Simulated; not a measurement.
## Which site? a vacancy of O in glassy 77P2O5-23MgO (mol %) (76 atoms)

Aim: make a vacancy of O at several sites of glassy 77P2O5-23MgO (mol %) (76 atoms), relax each, and compare their energies.

Main program and level: unnamed code; Kohn-Sham DFT, revPBE, PAW (set soft_2), plane waves.

### 1. Starting point

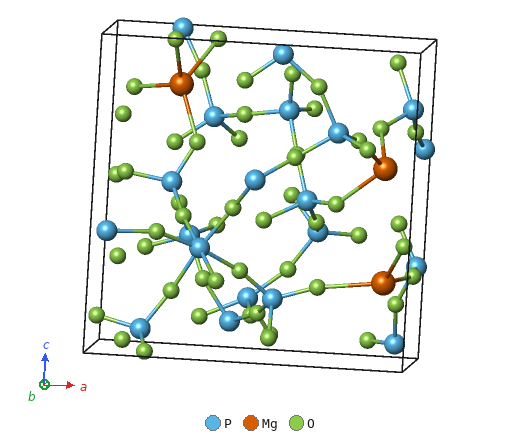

The starting structure, seen slightly off an axis (phosphorus blue, magnesium orange, oxygen green). Bonds to atoms that aren't drawn are left out.

The cell holds 76 atoms: 20 P, 3 Mg and 53 O. Its edges and angles: a = 10.092 Å, b = 10.092 Å, c = 10.092 Å, α = 90.0°, β = 90.0°, γ = 90.0°. 76 atoms (20 P, 3 Mg, 53 O) placed at random at 2.41 g/cm³, melted at 4000 K for 10 ps at fixed volume with the Morse and Coulomb pair potential with partial charges (Pedone, Malavasi, Menziani, Cormack and Segre, J. Phys. Chem. B 110, 11780 (2006)). Quenched from 4000 K to 300 K at 20 K/ps and fixed volume, held 10 ps at zero pressure.

Limits known from the start: The quench rate of 20 K/ps far exceeds what a furnace or splat quench reaches, so expect more defects and frozen-in strain than in a real sample. The network of bonds at the start is that of the classical potential that made the cell, and needn't be the one that DFT or experiment would give. Sampling is at Γ alone, for a cell whose shortest periodic width is 10 Å.

### 2. Single point at the start

The forces at the start show how far the geometry lies from a minimum of this functional.

Contents of input.yaml:

```yaml
crystal:
  lattice:
    - [10.09236, 0.0, 0.0]
    - [0.0, 10.09236, 0.0]
    - [0.0, 0.0, 10.09236]
  atoms:
    - { symbol: P, position: [0.64445, 0.56644, 0.49217] }
    - { symbol: P, position: [0.93307, 0.81103, 0.0499] }
    - { symbol: P, position: [0.3265, 0.83695, 0.72431] }
    - { symbol: P, position: [0.4236, 0.58271, 0.10016] }
    - { symbol: P, position: [0.05034, 0.0284, 0.38534] }
    - { symbol: P, position: [0.46118, 0.89813, 0.16242] }
    - { symbol: P, position: [0.75136, 0.12203, 0.72937] }
    - { symbol: P, position: [0.5679, 0.67153, 0.7656] }
    - { symbol: P, position: [0.9947, 0.64711, 0.30182] }
    - { symbol: P, position: [0.67094, 0.84961, 0.38398] }
    - { symbol: P, position: [0.50458, 0.02394, 0.57158] }
    - { symbol: P, position: [0.2803, 0.63952, 0.35869] }
    - { symbol: P, position: [0.56553, 0.32543, 0.18997] }
    - { symbol: P, position: [0.56569, 0.10265, 0.96601] }
    - { symbol: P, position: [0.3365, 0.16588, 0.34284] }
    - { symbol: P, position: [0.16371, 0.21566, 0.07699] }
    - { symbol: P, position: [0.20872, 0.92438, 0.99103] }
    - { symbol: P, position: [0.98488, 0.93153, 0.65812] }
    - { symbol: P, position: [0.95591, 0.66059, 0.79164] }
    - { symbol: P, position: [0.22685, 0.39388, 0.53396] }
    - { symbol: Mg, position: [0.91003, 0.31256, 0.26022] }
    - { symbol: Mg, position: [0.89114, 0.40642, 0.61383] }
    - { symbol: Mg, position: [0.2365, 0.46111, 0.83712] }
    - { symbol: O, position: [0.84258, 0.92625, 0.05076] }
    - { symbol: O, position: [0.57992, 0.9186, 0.49014] }
    - { symbol: O, position: [0.85102, 0.01187, 0.68734] }
    - { symbol: O, position: [0.93093, 0.67571, 0.4318] }
    - { symbol: O, position: [0.58292, 0.87296, 0.2599] }
    - { symbol: O, position: [0.60301, 0.60852, 0.63215] }
    - { symbol: O, position: [0.24712, 0.53172, 0.463] }
    - { symbol: O, position: [0.25359, 0.20675, 0.20196] }
    - { symbol: O, position: [0.08369, 0.58709, 0.81461] }
    - { symbol: O, position: [0.08099, 0.01082, 0.754] }
    - { symbol: O, position: [0.8625, 0.56879, 0.7309] }
    - { symbol: O, position: [0.62178, 0.09324, 0.6461] }
    - { symbol: O, position: [0.46194, 0.25649, 0.27485] }
    - { symbol: O, position: [0.96095, 0.79545, 0.71561] }
    - { symbol: O, position: [0.33418, 0.57366, 0.22903] }
    - { symbol: O, position: [0.63997, 0.80573, 0.76963] }
    - { symbol: O, position: [0.79595, 0.92121, 0.37734] }
    - { symbol: O, position: [0.97548, 0.1573, 0.38574] }
    - { symbol: O, position: [0.40351, 0.94958, 0.65577] }
    - { symbol: O, position: [0.27804, 0.87515, 0.86493] }
    - { symbol: O, position: [0.51483, 0.52185, 0.4251] }
    - { symbol: O, position: [0.31438, 0.87867, 0.09612] }
    - { symbol: O, position: [0.68296, 0.10954, 0.8708] }
    - { symbol: O, position: [0.02419, 0.23715, 0.10976] }
    - { symbol: O, position: [0.48196, 0.72292, 0.11636] }
    - { symbol: O, position: [0.07925, 0.84802, 0.01053] }
    - { symbol: O, position: [0.18776, 0.07129, 0.01358] }
    - { symbol: O, position: [0.21008, 0.79973, 0.64044] }
    - { symbol: O, position: [0.08083, 0.38828, 0.55751] }
    - { symbol: O, position: [0.93343, 0.71722, 0.17809] }
    - { symbol: O, position: [0.74175, 0.45662, 0.49182] }
    - { symbol: O, position: [0.99286, 0.50006, 0.2788] }
    - { symbol: O, position: [0.40064, 0.01709, 0.2496] }
    - { symbol: O, position: [0.70414, 0.32799, 0.23431] }
    - { symbol: O, position: [0.51444, 0.46147, 0.13598] }
    - { symbol: O, position: [0.45079, 0.10824, 0.87764] }
    - { symbol: O, position: [0.21679, 0.3205, 0.98321] }
    - { symbol: O, position: [0.81032, 0.25309, 0.70337] }
    - { symbol: O, position: [0.57513, 0.58813, 0.88429] }
    - { symbol: O, position: [0.29905, 0.39245, 0.6626] }
    - { symbol: O, position: [0.42672, 0.72666, 0.74238] }
    - { symbol: O, position: [0.33809, 0.56751, 0.98083] }
    - { symbol: O, position: [0.53346, 0.97558, 0.04845] }
    - { symbol: O, position: [0.04565, 0.94306, 0.26642] }
    - { symbol: O, position: [0.02578, 0.95754, 0.52032] }
    - { symbol: O, position: [0.14257, 0.68385, 0.31304] }
    - { symbol: O, position: [0.27387, 0.29052, 0.43368] }
    - { symbol: O, position: [0.89685, 0.71514, 0.9329] }
    - { symbol: O, position: [0.35828, 0.7595, 0.38975] }
    - { symbol: O, position: [0.67144, 0.6976, 0.42015] }
    - { symbol: O, position: [0.56565, 0.22184, 0.0715] }
    - { symbol: O, position: [0.20395, 0.06928, 0.39021] }
    - { symbol: O, position: [0.43566, 0.12253, 0.4758] }
kpoints:
  mp_grid: { grid: [1, 1, 1] }
hamiltonian:
  xc: revpbe
scf:
  occupations: { method: fixed }
output:
  forces: true
```

Started as:

```console
dft run input.yaml --threads 4 --pin off --max-ram 8192MiB --backend cpu --events-out ev --progress --plain --runs-dir out
```

Numbers of over 12 decimals in the logs are rounded to 6 here.

Log:

```text
[...]
Pseudopotentials: kind: paw
Pseudopotential: P, paw, valence charge 5, recommended cutoff 420 eV (normal), P.paw
Pseudopotential: Mg, paw, valence charge 10, recommended cutoff 420 eV (normal), Mg.paw
Pseudopotential: O, paw, valence charge 6, recommended cutoff 420 eV (normal), O.paw
[... 5 lines on functional and potentials left out ...]
Crystal: 76 atoms, lattice volume = 1027.965 Å³
Basis set: ecut = 420 eV, 20005 PW (Γ), exchange–correlation on 144×144×144 points (8 copies of the dense FFT grid, shifted against one another)
Bands: 300, of which v1, the nominal top of the filled ones, is band 224 counted from 1 (223 counted from 0)
Symmetry: 1 space group operations
Space group: P1 (ITA 1), of the structure as read, at distance tolerance 1.0e-4 Å
k-points: 1
[... 10 lines on functional and potentials left out ...]
Initial density: superposition of atomic densities (neutral atoms: chi_scale 0, normalization atom), corrected by the library's trained network
Initial wavefunctions: pseudopotential atomic-orbital guess
[...]
SCF iter   1: F=—  HF=-51088.092958 eV  |F-HF|=—  |Δ(HF+E_count)|=         —  Δρ=6.73e-3  dr2=6.68e-1  ethr=1.77e-3  ⟨swp⟩=8.0  Hψ=1112  notcnv=0  defer=74
preconditioner: auto → Resta (q_TF=auto, 2.376 Å⁻¹)  ε∞=3.0  [insulator: Δε(μ)=1.827 eV  Ē_g=16.832 eV  n_scr=250 (ndim 8)  ℏωp=23.8 eV  f_vac=0.209  ε∞_Penn≈3.0]
SCF iter   2: F=—  HF=-51087.944940 eV  |F-HF|=—  |Δ(HF+E_count)|=   1.48e-1  Δρ=3.57e-3  dr2=1.26e-1  ethr=1.49e-4  ⟨swp⟩=3.0  Hψ=486  notcnv=0  defer=74
SCF iter   3: F=—  HF=-51087.924822 eV  |F-HF|=—  |Δ(HF+E_count)|=   2.01e-2  Δρ=1.46e-3  dr2=3.62e-2  ethr=2.82e-5  ⟨swp⟩=3.0  Hψ=409  notcnv=0  defer=65
automatic band count: iteration 3 solves 291 bands in place of 300: the levels show a gap, and the empty bands left out lie too high to hold charge; the band table lists the bands solved (type scf.n_extra_bands for more)
SCF iter   4: F=—  HF=-51087.917034 eV  |F-HF|=—  |Δ(HF+E_count)|=   7.79e-3  Δρ=6.29e-4  dr2=4.16e-3  ethr=8.07e-6  ⟨swp⟩=3.0  Hψ=410  notcnv=0  defer=65
SCF iter   5: F=—  HF=-51087.916743 eV  |F-HF|=—  |Δ(HF+E_count)|=   2.91e-4  Δρ=2.99e-4  dr2=8.92e-4  ethr=9.29e-7  ⟨swp⟩=3.0  Hψ=559  notcnv=0  defer=65
[...]
SCF iter   9: F=—  HF=-51087.918369 eV  |F-HF|=—  |Δ(HF+E_count)|=   1.39e-6  Δρ=7.20e-6  dr2=4.51e-7  ethr=3.95e-10  ⟨swp⟩=3.0  Hψ=497  notcnv=0  defer=64
SCF iter  10: F=-51087.918369 eV  HF=-51087.918369 eV  |F-HF|=1.91e-8  |Δ(HF+E_count)|=   2.62e-8  Δρ=2.84e-6  dr2=7.30e-8  ethr=2.23e-11  ⟨swp⟩=4.0  Hψ=1241  notcnv=0
SCF 1 converged in 10 iterations: F = -51087.918369 eV  dr2 = 7.30e-8
[...]
SCF converged after 10 iterations
Free energy (F): -51087.918369 eV
Harris-Foulkes:  -51087.918369 eV  (|F-HF|=1.91e-8)
Internal energy: -51087.918369 eV  (E = F + TS)
E sigma→0 (E₀):  -51087.918369 eV
Fermi energy:    4.068124 eV
--- Per-component energies (eV) ---
[...]
Σ components = -51087.918369   (vs F -51087.918369, Δ=0.00e0)
--- Forces (eV/Å), atoms counted from 1 ---
  atom   1  P     -5.95730484    -4.00607739    -2.23640142
  atom   2  P     -3.02647982     1.11459357     1.14244579
  atom   3  P     -4.24514860    -3.13477543    -3.16686948
  atom   4  P     -2.45371153     1.47152174     0.05349083
[...]
atom  76  O      1.11127051    -0.50248860     1.70518752
  max |Σ_I F_I| component: 8.75e-5 eV/Å
```

Wall time 20 s (4 threads of Intel Xeon Platinum 8375C at 2.90GHz (Ice Lake), shared host); peak memory 1.2 GiB; 46 s of CPU time.

Reading the cycles: dr2 is the Hartree energy of the density residual (eV), the measure of convergence; HF is the Harris–Foulkes estimate of the energy, which meets the free energy F at convergence.

The r.m.s. force at the start is 1.7 eV/Å.

### 3. Relaxation

The atoms are relaxed in the fixed cell, aiming at the force tolerance of the input.

Contents of input.yaml:

```yaml
crystal:
  lattice:
    - [10.09236, 0.0, 0.0]
    - [0.0, 10.09236, 0.0]
    - [0.0, 0.0, 10.09236]
  atoms:
    [... the 76 atom lines of step 2 ...]
kpoints:
  mp_grid: { grid: [1, 1, 1] }
hamiltonian:
  xc: revpbe
scf:
  occupations: { method: fixed }
output:
  forces: true
relax:
  f_tol: 0.05
  max_steps: 120
```

Log:

```text
[...]
Crystal: 76 atoms, lattice volume = 1027.965 Å³
Basis set: ecut = 420 eV, 20005 PW (Γ), exchange–correlation on 144×144×144 points (8 copies of the dense FFT grid, shifted against one another)
Bands: 300, of which v1, the nominal top of the filled ones, is band 224 counted from 1 (223 counted from 0)
Symmetry: 1 space group operations
[...]
k-points: 1
[...]
SCF iter   1: F=—  HF=-51088.092960 eV  |F-HF|=—  |Δ(HF+E_count)|=         —  Δρ=6.73e-3  dr2=6.68e-1  ethr=1.77e-3  ⟨swp⟩=8.0  Hψ=1112  notcnv=0  defer=74
[...]
SCF iter   7: F=-51087.918358 eV  HF=-51087.918366 eV  |F-HF|=8.60e-6  |Δ(HF+E_count)|=   3.53e-5  Δρ=4.93e-5  dr2=2.21e-5  ethr=1.40e-8  ⟨swp⟩=6.0  Hψ=1051  notcnv=0
SCF 1 converged in 7 iterations: F = -51087.918358 eV  dr2 = 2.21e-5
[...]
relax step   1: F+E_penalty+E_count = -51087.91835759 eV  Δ(F+E_penalty+E_count) = +0.000e0 eV  max|allowed force component| = 7.263e0 eV/Å  Δτ_max = 0.0000 Å  (7 SCF iters, dr2 threshold 6.25e-5 eV, accepted)
[... from here on, the SCF cycles and remarks between the steps are left out ...]
relax step   2: F+E_penalty+E_count = -51092.11933522 eV  Δ(F+E_penalty+E_count) = -4.201e0 eV  max|allowed force component| = 5.037e0 eV/Å  Δτ_max = 0.1943 Å  (7 SCF iters, dr2 threshold 1.00e-4 eV, accepted)
relax step   3: F+E_penalty+E_count = -51096.24014042 eV  Δ(F+E_penalty+E_count) = -4.121e0 eV  max|allowed force component| = 2.477e0 eV/Å  Δτ_max = 0.2000 Å  (8 SCF iters, dr2 threshold 1.00e-4 eV, accepted)
relax step   4: F+E_penalty+E_count = -51097.52408834 eV  Δ(F+E_penalty+E_count) = -1.284e0 eV  max|allowed force component| = 6.124e-1 eV/Å  Δτ_max = 0.2000 Å  (8 SCF iters, dr2 threshold 1.00e-4 eV, accepted)
relax step   5: F+E_penalty+E_count = -51097.76358330 eV  Δ(F+E_penalty+E_count) = -2.395e-1 eV  max|allowed force component| = 5.123e-1 eV/Å  Δτ_max = 0.2000 Å  (7 SCF iters, dr2 threshold 2.34e-5 eV, accepted)
relax step   6: F+E_penalty+E_count = -51097.97092679 eV  Δ(F+E_penalty+E_count) = -2.073e-1 eV  max|allowed force component| = 5.750e-1 eV/Å  Δτ_max = 0.2000 Å  (8 SCF iters, dr2 threshold 1.64e-5 eV, accepted)
relax step   7: F+E_penalty+E_count = -51098.20080576 eV  Δ(F+E_penalty+E_count) = -2.299e-1 eV  max|allowed force component| = 5.703e-1 eV/Å  Δτ_max = 0.2000 Å  (6 SCF iters, dr2 threshold 1.00e-4 eV, accepted)
relax step   8: F+E_penalty+E_count = -51098.16858373 eV  Δ(F+E_penalty+E_count) = +3.222e-2 eV  max|allowed force component| = 1.034e0 eV/Å  Δτ_max = 0.1946 Å  (7 SCF iters, dr2 threshold 1.00e-4 eV, rejected (line search))
relax step   9: F+E_penalty+E_count = -51098.33793619 eV  Δ(F+E_penalty+E_count) = -1.371e-1 eV  max|allowed force component| = 3.178e-1 eV/Å  Δτ_max = 0.0973 Å  (10 SCF iters, accepted)
relax step  10: F+E_penalty+E_count = -51098.44146423 eV  Δ(F+E_penalty+E_count) = -1.035e-1 eV  max|allowed force component| = 2.702e-1 eV/Å  Δτ_max = 0.1000 Å  (6 SCF iters, dr2 threshold 3.13e-5 eV, accepted)
relax step  11: F+E_penalty+E_count = -51098.54953505 eV  Δ(F+E_penalty+E_count) = -1.081e-1 eV  max|allowed force component| = 3.081e-1 eV/Å  Δτ_max = 0.1456 Å  (7 SCF iters, dr2 threshold 2.27e-5 eV, accepted)
relax step  12: F+E_penalty+E_count = -51098.63731788 eV  Δ(F+E_penalty+E_count) = -8.778e-2 eV  max|allowed force component| = 3.372e-1 eV/Å  Δτ_max = 0.2000 Å  (6 SCF iters, dr2 threshold 6.86e-5 eV, accepted)
relax step  13: F+E_penalty+E_count = -51098.67534187 eV  Δ(F+E_penalty+E_count) = -3.802e-2 eV  max|allowed force component| = 4.365e-1 eV/Å  Δτ_max = 0.1987 Å  (6 SCF iters, dr2 threshold 1.00e-4 eV, accepted)
relax step  14: F+E_penalty+E_count = -51098.68418305 eV  Δ(F+E_penalty+E_count) = -8.841e-3 eV  max|allowed force component| = 1.100e0 eV/Å  Δτ_max = 0.2000 Å  (7 SCF iters, dr2 threshold 1.00e-4 eV, accepted)
relax step  15: F+E_penalty+E_count = -51098.78503194 eV  Δ(F+E_penalty+E_count) = -1.008e-1 eV  max|allowed force component| = 2.636e-1 eV/Å  Δτ_max = 0.1327 Å  (6 SCF iters, dr2 threshold 1.00e-4 eV, accepted)
relax step  16: F+E_penalty+E_count = -51098.68508016 eV  Δ(F+E_penalty+E_count) = +9.995e-2 eV  max|allowed force component| = 3.395e-1 eV/Å  Δτ_max = 0.1821 Å  (8 SCF iters, dr2 threshold 4.34e-6 eV, rejected (line search))
relax step  17: F+E_penalty+E_count = -51098.79924906 eV  Δ(F+E_penalty+E_count) = -1.422e-2 eV  max|allowed force component| = 2.006e-1 eV/Å  Δτ_max = 0.0576 Å  (10 SCF iters, accepted)
relax step  18: F+E_penalty+E_count = -51098.76124320 eV  Δ(F+E_penalty+E_count) = +3.801e-2 eV  max|allowed force component| = 2.456e-1 eV/Å  Δτ_max = 0.0946 Å  (8 SCF iters, dr2 threshold 2.52e-6 eV, rejected (line search))
relax step  19: F+E_penalty+E_count = -51098.80739909 eV  Δ(F+E_penalty+E_count) = -8.150e-3 eV  max|allowed force component| = 8.408e-2 eV/Å  Δτ_max = 0.0454 Å  (9 SCF iters, accepted)
relax step  20: F+E_penalty+E_count = -51098.79897025 eV  Δ(F+E_penalty+E_count) = +8.429e-3 eV  max|allowed force component| = 1.922e-1 eV/Å  Δτ_max = 0.0500 Å  (9 SCF iters, rejected (line search))
relax step  21: F+E_penalty+E_count = -51098.81025435 eV  Δ(F+E_penalty+E_count) = -2.855e-3 eV  max|allowed force component| = 2.816e-2 eV/Å  Δτ_max = 0.0224 Å  (9 SCF iters, accepted)
SCF converged after 9 iterations
Free energy (F): -51098.810254 eV
[...]
Internal energy: -51098.810254 eV  (E = F + TS)
E sigma→0 (E₀):  -51098.810254 eV
Fermi energy:    3.310109 eV
[...]
Σ components = -51098.810254   (vs F -51098.810254, Δ=0.00e0)
--- Forces (eV/Å), atoms counted from 1 ---
  atom   1  P      0.00750387     0.01272630     0.01692416
  atom   2  P     -0.00201304    -0.00274940    -0.00778758
  atom   3  P     -0.01238678     0.00226121    -0.00636112
  atom   4  P     -0.00668814    -0.01778058     0.00045731
[...]
atom  76  O      0.00797812    -0.01817924     0.02132524
  max |Σ_I F_I| component: 5.97e-5 eV/Å
--- Relaxed structure (21 steps of the walk, 17 accepted, 0 SCFs on fresh bases) ---
  F+E_penalty+E_count = -51098.81025435 eV   max|allowed force component| = 2.816e-2 eV/Å
  atoms:
    - { symbol: P, position: [0.605048, 0.560462, 0.487257] }
    - { symbol: P, position: [0.932105, 0.799499, 0.051057] }
    - { symbol: P, position: [0.346755, 0.844430, 0.737486] }
    - { symbol: P, position: [0.449815, 0.548613, 0.098267] }
[...]
- { symbol: O, position: [0.435882, 0.133832, 0.482021] }
```

It took 3.7 min on 4 threads; peak memory 1.2 GiB; 10 min of CPU time.

The relaxation converged after 21 steps, 10.9 eV below its start, with a largest force component of 0.028 eV/Å.

(Part 1 of 3 ends here.)

[Logs are printed without paths, hosts, clocks, repeated set-up lines and the standing remarks that a program may print on its own settings, such as how far it seeks lower states.]

[Hosts, paths, dates, database ids (printed as entryN), source tags and the programs' standing remarks are cut or masked in the printed files.]
